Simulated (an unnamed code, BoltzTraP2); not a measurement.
## NaYS2: band edges, effective masses and transport

Wanted: the gap, valleys, effective masses and constant-relaxation-time transport of NaYS2.

Method: DFT LDA, scalar-relativistic, plane waves, PAW, in the unnamed code.

## 1. The structure

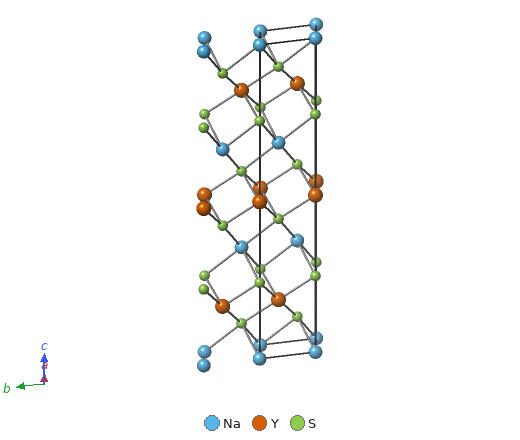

The starting structure, seen from a free direction (sodium blue, yttrium orange, sulfur green). 1×2×1 cells are drawn. This picture shows the conventional cell, with its axes. Bonds to atoms that aren't drawn are left out. Some periodic images of atoms are drawn too.

## 2. A first look on a coarse mesh

A cheap first run: it tells metal from semiconductor and sets the mesh and the occupations of what follows.

Contents of input.yaml:

```yaml
crystal:
  lattice:
    - [1.9802, 1.143269, 6.622333]
    - [-1.9802, 1.143269, 6.622333]
    - [0.0, -2.286538, 6.622333]
  atoms:
    - { symbol: Na, position: [1.0, 0.0, 0.0] }
    - { symbol: "Y", position: [0.5, 0.5, 0.5] }
    - { symbol: S, position: [0.2426, 0.2426, 0.2426] }
    - { symbol: S, position: [0.7574, 0.7574, 0.7574] }
kpoints:
  mp_grid: { grid: [6, 6, 6] }
hamiltonian:
  xc: lda
scf:
  occupations: { method: gaussian, width: 0.05 }
output:
  forces: true
  stress: true
  eigenvalues: true
```

Launch:

```sh
> dft run input.yaml --threads 2 --pin off --max-ram 5120MiB --backend cpu --events-out ev --progress --plain --runs-dir out
```

Numbers of over 12 decimals in the logs are rounded to 6 here.

Log:

```text
basis.fft_grid_basis auto: the FFT boxes are laid along the combinations [[1, 0, -1], [0, 1, -1], [0, 0, 1]] of the cell's own vectors, 3.960, 3.960 and 7.006 Å long. The dense box has 27×27×48 points. Along the cell's own vectors, as sized, it would have 48×48×48, 3.16 times as many. Of the 12 symmetry operations that the crystal satisfies within crystal.symmetry.tolerance (time reversal apart; of a slab, those that [...]
Engine: dft, aarch64-unknown-linux-gnu
Pseudopotentials: kind: paw
Pseudopotential: Na, paw, valence charge 9, recommended cutoff 420 eV (normal), Na.paw
Pseudopotential: Y, paw, valence charge 11, recommended cutoff 420 eV (normal), Y.paw
Pseudopotential: S, paw, valence charge 6, recommended cutoff 420 eV (normal), S.paw
Functional definition: SPW92
  exchange = slater_x
  correlation = pw_c
Crystal: 4 atoms, lattice volume = 89.954 Å³
Basis set: ecut = 420 eV, 1763 PW (Γ), FFT grids on a1−a3, a2−a3, a3
Bands: 20, of which v1, the nominal top of the filled ones, is band 16 counted from 1 (15 counted from 0)
Symmetry: 12 space group operations
Space group: R-3m (ITA 166), of the structure as read, at distance tolerance 4.5e-5 Å
k-points: 32 of 216
Non-local potential: Na, projectors of the file, l = 0: 3, l = 1: 2, l = 2: 1
Non-local potential: Y, projectors of the file, l = 0: 3, l = 1: 2, l = 2: 2, l = 3: 1
Non-local potential: S, projectors of the file, l = 0: 2, l = 1: 2, l = 2: 2
PAW form: soft (Blöchl's): semilocal exchange-correlation on the pseudo side does not see the compensation charge
PAW frozen core: Na, regenerated for the run's functional, and the local potential with it (the file was generated under x = pbe(κ = 0.804, μ = 0.219515), c = pbe(β = 0.066725))
PAW frozen core: Y, regenerated for the run's functional, and the local potential with it (the file was generated under x = pbe(κ = 0.804, μ = 0.219515), c = pbe(β = 0.066725))
PAW frozen core: S, regenerated for the run's functional, and the local potential with it (the file was generated under x = pbe(κ = 0.804, μ = 0.219515), c = pbe(β = 0.066725))
PAW one-centre angular grid: Na, 110 points (default); XC on 64 Gauss nodes
PAW one-centre angular grid: Y, 590 points (default); XC on 64 Gauss nodes
PAW one-centre angular grid: S, 110 points (default); XC on 64 Gauss nodes
Initial density: superposition of atomic densities (neutral atoms: chi_scale 0, normalization atom), corrected by the library's trained network
Initial wavefunctions: pseudopotential atomic-orbital guess
Functional: x = slater, c = lda
SCF iter   1: F=—  HF=-6958.877860 eV  |F-HF|=—  |Δ(HF+E_count)|=         —  Δρ=6.66e-3  dr2=3.61e-2  ethr=1.77e-3  ⟨swp⟩=6.6  Hψ=3090  notcnv=0
preconditioner: auto → Resta (q_TF=auto, 2.297 Å⁻¹)  ε∞=4.7  [insulator: Δε(μ)=2.008 eV  Ē_g=8.126 eV  σ=0.050 eV  W_gap=1.00  n_scr=22 (ndim 8)  ℏωp=15.7 eV  f_vac=0.001  D(μ)=0.00/eV (n_scr^D=0)  ε∞_Penn≈4.7]
SCF iter   2: F=—  HF=-6958.865260 eV  |F-HF|=—  |Δ(HF+E_count)|=   1.26e-2  Δρ=3.00e-3  dr2=6.41e-3  ethr=1.13e-4  ⟨swp⟩=2.2  Hψ=1236  notcnv=0
SCF iter   3: F=—  HF=-6958.863551 eV  |F-HF|=—  |Δ(HF+E_count)|=   1.71e-3  Δρ=7.81e-4  dr2=5.18e-4  ethr=2.00e-5  ⟨swp⟩=2.7  Hψ=1030  notcnv=0
SCF iter   4: F=—  HF=-6958.863456 eV  |F-HF|=—  |Δ(HF+E_count)|=   9.45e-5  Δρ=1.15e-4  dr2=1.68e-5  ethr=1.62e-6  ⟨swp⟩=2.0  Hψ=786  notcnv=0
SCF iter   5: F=—  HF=-6958.863457 eV  |F-HF|=—  |Δ(HF+E_count)|=   1.17e-6  Δρ=4.59e-5  dr2=1.61e-6  ethr=5.24e-8  ⟨swp⟩=2.0  Hψ=850  notcnv=0
SCF iter   6: F=—  HF=-6958.863458 eV  |F-HF|=—  |Δ(HF+E_count)|=   2.95e-7  Δρ=1.05e-5  dr2=1.47e-7  ethr=5.04e-9  ⟨swp⟩=2.8  Hψ=1189  notcnv=0
SCF iter   7: F=-6958.863457 eV  HF=-6958.863457 eV  |F-HF|=2.87e-9  |Δ(HF+E_count)|=   3.73e-8  Δρ=2.38e-6  dr2=7.10e-9  ethr=3.13e-10  ⟨swp⟩=4.4  Hψ=2196  notcnv=0
SCF 1 converged in 7 iterations: F = -6958.863457 eV  dr2 = 7.10e-9
  greatest PAW one-centre occupation: 0.999 electrons in one spin orbital (limit 2), on the Na atom at site 0 (counted from 0), in its partial waves of l = 0
SCF converged after 7 iterations
Free energy (F): -6958.863457 eV
Harris-Foulkes:  -6958.863457 eV  (|F-HF|=2.87e-9)
Internal energy: -6958.863457 eV  (E = F + TS)
E sigma→0 (E₀):  -6958.863457 eV
Fermi energy:    6.494518 eV
--- Per-component energies (eV) ---
  E_band       = -332.460712
  E_kinetic    = 641.852314
  E_local      = -2139.661904  (includes V_loc(G=0)·N_el)
  E_nonlocal   = 228.508456
  E_hartree    = 735.487557
  E_xc         = -404.497241
  E_vxc        = -426.412233  (∫ρ·V_xc dr)
  E_paw        = -4106.534928  (= ΣΔE_a)
  E_vpaw       = -107.722125  (= ΣTr[D̂ρ^β])
  E_aug_tail   = -0.000021  (compensation charges beyond the density's cutoff)
  E_ewald      = -1914.794562
  E_core_change = 0.776871  (= ΣΔE_core)
  E_smearing   = -0.000000  (= −TS)
  E_closure    = -0.000000  (closes the sum)
  Σ components = -6958.863457   (vs F -6958.863457, Δ=0.00e0)
--- Forces (eV/Å), atoms counted from 1 ---
  atom   1  Na     0.00000000    -0.00000000     0.00000000
  atom   2  Y      0.00000000    -0.00000000     0.00000000
  atom   3  S     -0.00000000    -0.00000000    -0.17793019
  atom   4  S     -0.00000000     0.00000000     0.17793019
  max |Σ_I F_I| component: 5.55e-17 eV/Å
--- Stress (GPa, compression-positive) ---
       -3.184595       0.000000       0.000000
        0.000000      -3.184595       0.000000
        0.000000       0.000000      -3.038359
  P = ⅓ Tr σ = -3.1358 GPa (-31.358 kbar)
--- Band table (eV; the first three rows and the last of 32) ---
  k-point 0: bands = [... 12 lower, 3.8200, 5.2876, 5.4438, 5.4438, 8.7964, 8.7964, 9.2170, 9.3298]
  k-point 1: bands = [... 12 lower, 3.8912, 4.3825, 5.1413, 5.3017, 8.5914, 9.3220, 9.4103, 10.1725]
  k-point 2: bands = [... 12 lower, 3.4367, 3.9347, 4.7037, 4.8058, 8.1972, 10.1811, 10.1909, 10.6698]
  k-point 31: bands = [... 12 lower, 3.8743, 3.8743, 5.3330, 5.3330, 8.8376, 8.8376, 9.0120, 10.9085]
```

The job ended after 1.6 s (2 threads of Arm Neoverse V2, shared host; peak memory 0.35 GiB).

This step gave:

```yaml
free_energy: -6958.8635 eV
pressure: -3.136 GPa
energy_per_atom: -1739.7159 eV
volume_per_atom: 22.49 Å³
vbm_k: 0, 0, 0
cbm_k: 0, -0.5, -0.5
gap_on_the_ground_state_mesh: 2.102 eV
direct_gap_on_the_ground_state_mesh: 2.924 eV
```

Force by atom:

| atom | x (eV/Å) | y (eV/Å) | z (eV/Å) | size |
| --- | --- | --- | --- | --- |
| Na1 | 0.000 | 0.000 | 0.000 | 0.000 |
| Y2 | 0.000 | 0.000 | 0.000 | 0.000 |
| S3 | 0.000 | 0.000 | -0.178 | 0.178 |
| S4 | 0.000 | 0.000 | 0.178 | 0.178 |

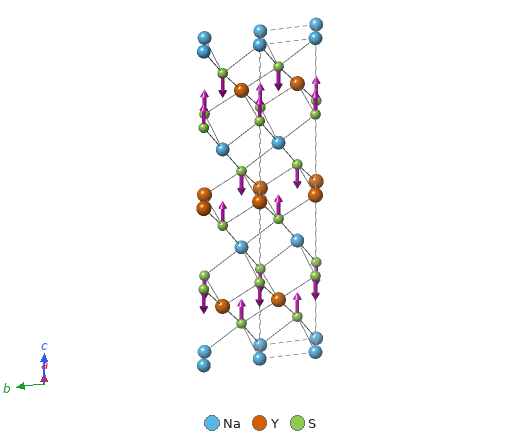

Force as arrows, the longest 0.178 eV/Å. Bonds to atoms that aren't drawn are left out. 1×2×1 conventional cells are drawn. Some periodic images of atoms are drawn too.

The cell starts stretched (-3.1 GPa), and the mesh shows a gap of 2.10 eV.

## 3. The cell as tabulated

The cell keeps its given size, so that the results do not carry the functional's error in volume. The ions relax in it.

input.yaml, the sections that differ from step 2:

```yaml
kpoints:
  mp_grid: { grid: [9, 9, 9] }
scf:
  occupations: { method: gaussian, width: 0.02 }
output:
  forces: true
  stress: true
  eigenvalues: true
  populations: true
  write_density: true
  write_potential: true
  elf: true
  volumetric_format: npy
relax:
  adjacent_minimum: "off"
  f_tol: 0.001
  max_steps: 60
# crystal, hamiltonian: as in step 2
```

Log:

```text
Warning: output.stress: scf.convergence.dr2_threshold = 1e-9 eV (the default of a walk held to its f_tol) is looser than the 4e-10 eV advised for a printed stress (1e-10 eV for each atom of the cell: 4). What an SCF threshold leaves in a stress goes as its square root, and in the free energy as the threshold itself, and one threshold admits the most on a small cell: [figures from the program's tests cut] Every solve  [...]
[...]
Crystal: 4 atoms, lattice volume = 89.954 Å³
Basis set: ecut = 420 eV, 1763 PW (Γ), FFT grids on a1−a2, a2, −a2+a3
Bands: 20, of which v1, the nominal top of the filled ones, is band 16 counted from 1 (15 counted from 0)
Symmetry: 12 space group operations
[...]
k-points: 85 of 729
[...]
SCF iter   1: F=—  HF=-6958.879836 eV  |F-HF|=—  |Δ(HF+E_count)|=         —  Δρ=6.69e-3  dr2=3.71e-2  ethr=1.77e-3  ⟨swp⟩=6.9  Hψ=8280  notcnv=0
[...]
SCF iter   7: F=-6958.865377 eV  HF=-6958.865377 eV  |F-HF|=3.62e-9  |Δ(HF+E_count)|=   2.49e-8  Δρ=2.32e-6  dr2=7.28e-9  ethr=3.13e-10  ⟨swp⟩=9.1  Hψ=10856  notcnv=0
SCF 1 converged in 7 iterations: F = -6958.865377 eV  dr2 = 7.28e-9
[...]
relax step   1: F+E_penalty+E_count = -6958.86537744 eV  Δ(F+E_penalty+E_count) = +0.000e0 eV  max|allowed force component| = 1.772e-1 eV/Å  Δτ_max = 0.0000 Å  (7 SCF iters, dr2 threshold 1.00e-7 eV, accepted)
[...]
iter 1 solved again at ethr=1.15e-5 eV; its pass at ethr=3.10e-3 eV (dr2=3.69e-3 eV) is discarded
[...]
SCF iter   4: F=-6958.863691 eV  HF=-6958.863691 eV  |F-HF|=1.78e-7  |Δ(HF+E_count)|=   6.79e-6  Δρ=3.51e-5  dr2=1.20e-6  ethr=6.14e-9  ⟨swp⟩=9.8  Hψ=13890  notcnv=0
SCF 2 converged in 4 iterations: F = -6958.863691 eV  dr2 = 1.20e-6
relax step   2: F+E_penalty+E_count = -6958.86369078 eV  Δ(F+E_penalty+E_count) = +1.687e-3 eV  max|allowed force component| = 2.142e-1 eV/Å  Δτ_max = 0.0475 Å  (4 SCF iters, dr2 threshold 1.96e-6 eV, rejected (line search))
SCF iter   1: F=—  HF=-6958.869483 eV  |F-HF|=—  |Δ(HF+E_count)|=         —  Δρ=6.09e-4  dr2=1.13e-3  ethr=3.46e-5  ⟨swp⟩=3.0  Hψ=4379  notcnv=0
[...]
SCF iter   5: F=-6958.869221 eV  HF=-6958.869221 eV  |F-HF|=1.90e-9  |Δ(HF+E_count)|=   1.22e-9  Δρ=4.15e-6  dr2=1.21e-8  ethr=3.13e-10  ⟨swp⟩=9.4  Hψ=11358  notcnv=0
SCF 3 converged in 5 iterations: F = -6958.869221 eV  dr2 = 1.21e-8
relax step   3: F+E_penalty+E_count = -6958.86922123 eV  Δ(F+E_penalty+E_count) = -3.844e-3 eV  max|allowed force component| = 4.581e-3 eV/Å  Δτ_max = 0.0222 Å  (5 SCF iters, dr2 threshold 1.00e-7 eV, accepted)
SCF iter   1: F=—  HF=-6958.869224 eV  |F-HF|=—  |Δ(HF+E_count)|=         —  Δρ=1.30e-5  dr2=5.32e-7  ethr=1.67e-8  ⟨swp⟩=2.0  Hψ=3690  notcnv=0
[...]
SCF iter   4: F=-6958.869224 eV  HF=-6958.869224 eV  |F-HF|=5.37e-11  |Δ(HF+E_count)|=   1.26e-9  Δρ=4.88e-7  dr2=2.72e-10  ethr=4.10e-12  ⟨swp⟩=7.0  Hψ=8533  notcnv=0
SCF 4 converged in 4 iterations: F = -6958.869224 eV  dr2 = 2.72e-10
relax step   4: F+E_penalty+E_count = -6958.86922378 eV  Δ(F+E_penalty+E_count) = -2.547e-6 eV  max|allowed force component| = 3.638e-5 eV/Å  Δτ_max = 0.0006 Å  (4 SCF iters, accepted)
SCF converged after 4 iterations
Free energy (F): -6958.869224 eV
[...]
Internal energy: -6958.869224 eV  (E = F + TS)
E sigma→0 (E₀):  -6958.869224 eV
Fermi energy:    6.528824 eV
[...]
--- Forces (eV/Å), atoms counted from 1 ---
  atom   1  Na     0.00000000     0.00000000     0.00000000
  atom   2  Y      0.00000000     0.00000000     0.00000000
  atom   3  S      0.00000000    -0.00000000     0.00003638
  atom   4  S      0.00000000     0.00000000    -0.00003638
  max |Σ_I F_I| component: 6.78e-21 eV/Å
--- Stress (GPa, compression-positive) ---
       -2.803316       0.000000      -0.000000
        0.000000      -2.803316       0.000000
        0.000000       0.000000      -2.424979
  P = ⅓ Tr σ = -2.6772 GPa (-26.772 kbar)
--- Band table (eV; the first three rows and the last of 85) ---
  k-point 0: bands = [... 12 lower, 3.7667, 5.2763, 5.4407, 5.4407, 8.8061, 8.8061, 9.2745, 9.3292]
  k-point 1: bands = [... 12 lower, 3.8062, 4.8831, 5.2832, 5.3355, 8.7269, 9.0692, 9.3582, 9.8453]
  k-point 2: bands = [... 12 lower, 3.8624, 3.8832, 4.9866, 5.1960, 8.4824, 9.6280, 9.6397, 10.3556]
  k-point 84: bands = [... 12 lower, 3.8594, 4.4824, 4.8638, 5.1843, 8.6579, 9.0937, 9.3704, 10.2904]
--- Relaxed structure (4 steps of the walk, 3 accepted, 0 SCFs on fresh bases) ---
  F+E_penalty+E_count = -6958.86922378 eV   max|allowed force component| = 3.638e-5 eV/Å
  atoms:
    - { symbol: Na, position: [1.0, -5.551115123125783e-17, 0.0] }
    - { symbol: Y, position: [0.5, 0.5, 0.5] }
    - { symbol: S, position: [0.241509, 0.241509, 0.241509] }
    - { symbol: S, position: [0.758491, 0.758491, 0.758491] }
--- Löwdin populations: 4 sites ---
  site symbol       q [e]
     0     Na      8.3410
     1      Y     10.3544
     2      S      6.5991
     3      S      6.5991
  spilling = 0.003322 (of n_electrons = 32.000000)
```

Run time: 17 s. Hardware: 2 threads; peak memory 0.44 GiB.

Relaxation path:

| step | energy less that of the first step (eV) | largest force component (eV/Å) |
| --- | --- | --- |
| 1 | 0.0000 | 0.1772 |
| 2 | 0.0017 | 0.2142 |
| 3 | -0.0038 | 0.0046 |
| 4 | -0.0038 | 0.0000 |

Relaxation step 2 was tried and not accepted.

The run keeps the 12 symmetry operations that it works with, so distortions that break them were not tested.

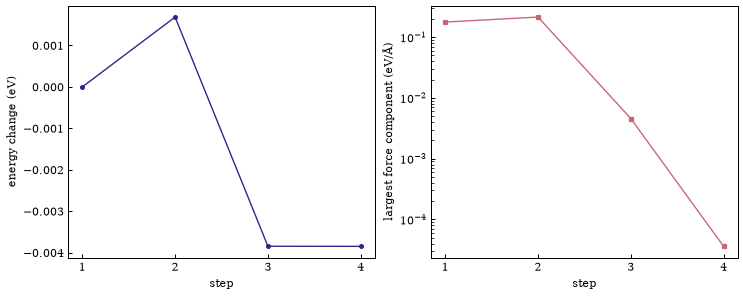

Energy and largest force along the relaxation.

The atoms that moved most (Å):

| atom | dx | dy | dz | length |
| --- | --- | --- | --- | --- |
| S3 | 0.000 | 0.000 | -0.022 | 0.022 |
| S4 | 0.000 | 0.000 | 0.022 | 0.022 |

Final coordinates:

```xyz
4
Lattice="1.9802 1.1433 6.6223 -1.9802 1.1433 6.6223 0.0000 -2.2865 6.6223" Properties=species:S:1:pos:R:3 pbc="T T T"
Na    1.9802    1.1433    6.6223
Y     0.0000    0.0000    9.9335
S     0.0000    0.0000    4.7981
S     0.0000    0.0000   15.0689
```

This step gave:

```yaml
free_energy: -6958.8692 eV
pressure: -2.677 GPa
energy_per_atom: -1739.7173 eV
cbm_k: 0.1111, -0.4444, -0.4444
gap_on_the_ground_state_mesh: 2.176 eV
direct_gap_on_the_ground_state_mesh: 2.997 eV
```

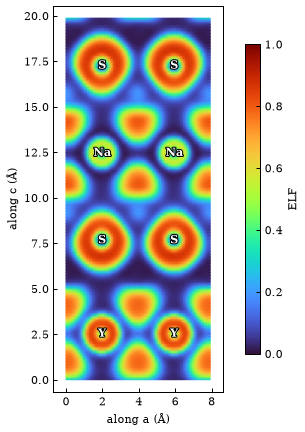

ELF in the ac plane of the conventional cell at fractional y = 0.000, with atoms of Na and Y and S within 0.2 Å of it. It is the smooth field of the valence electrons, not physical close to the nuclei. The map starts off the cell's origin, so that atoms lie inside it.

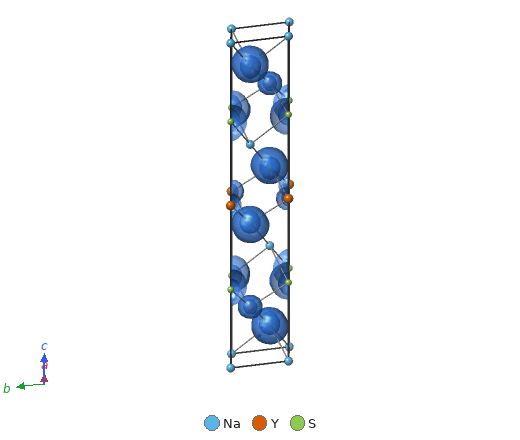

Surface of ELF = 0.8. Bonds to atoms that aren't drawn are left out.

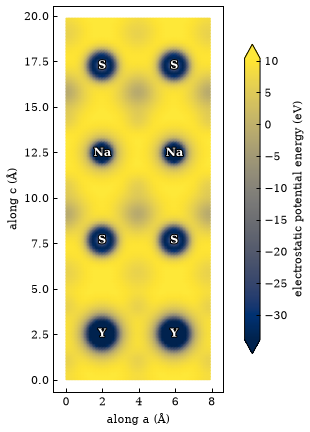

Electrostatic potential energy in the ac plane of the conventional cell at fractional y = 0.000, with atoms of Na and Y and S within 0.2 Å of it. With pseudopotentials it is smooth inside the atoms' cores, unlike the true potential. The map starts off the cell's origin, so that atoms lie inside it.

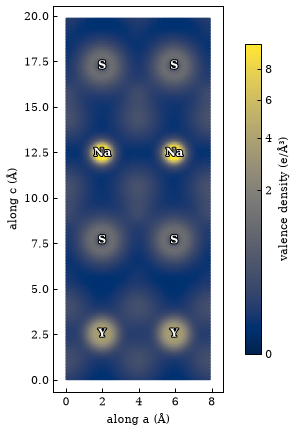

Valence density in the ac plane of the conventional cell at fractional y = 0.000, with atoms of Na and Y and S within 0.2 Å of it. It is the smooth field of the valence electrons, not physical close to the nuclei. The map starts off the cell's origin, so that atoms lie inside it. The colour scale is stretched toward low values.

(Continued in part 2 of 3.)

[Launcher and loader lines and one remark on files are left out of these logs.]

[Logs are printed without paths, hosts, clocks, repeated set-up lines and the standing remarks that a program may print on its own settings, such as how far it seeks lower states.]

[Hosts, paths, dates, database ids (printed as entryN), source tags and the programs' standing remarks are cut or masked in the printed files.]
